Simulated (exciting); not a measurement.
# The Cu L₃ edge of CuI, electron and core hole interacting

CuI (space group P6₃mc, No. 186), with a = 4.310 Å and c = 7.090 Å. The absorbing Cu atom has four I at 2.62 to 2.73 Å as nearest neighbours. The Cu L₃ edge comes from the Bethe–Salpeter equation on LDA bands in exciting, an all-electron program, with 39 empty bands on 4 × 4 × 2 k-points and a Lorentzian half width of 0.45 eV. The legend names which part of the interaction between the excited electron and the core hole is kept.

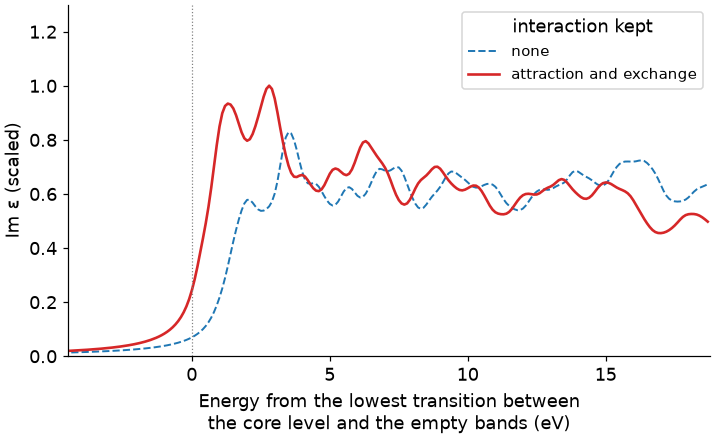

In the range drawn the curve without any interaction is highest at 3.5 eV, the one with the full interaction at 1.3 and 2.8 eV. Of the absorption drawn, the part below 3 eV rises from 11 to 21 %: the attraction between the electron and the hole moves weight down. The first bright line lies 0.4 eV above the plot's zero but 0.6 eV below the lowest transition that this mesh of k-points holds: the core hole attracts the electron, but whether it binds it this run doesn't tell. On 32 k-points such energies aren't converged. With 32 k-points the small features at higher energy aren't all real. The computed onset is no measured edge energy, so only energy differences are shown. CuI normally takes another structure (F4̄3m).

Wall times in the study that this comes from, which may hold more runs than are used here (exciting, LDA, LAPW, CuI, 4 atoms, k-mesh 4×4×2), on shared hosts:

| run | empty bands | hardware | runs | wall time |
| --- | --- | --- | --- | --- |
| SCF | – | 4 MPI ranks of Arm Neoverse V2 | 2 | 27 to 32 s each |
| core-level BSE | 39 | 4 MPI ranks of Arm Neoverse V2 | 1 | 13 min |
| independent-particle core spectrum, from stored matrix elements | 39 | 4 threads of Arm Neoverse V2 | 1 | 1.5 s |

Each time is that of one step. Some steps read the files of earlier runs, which need not all be listed here.
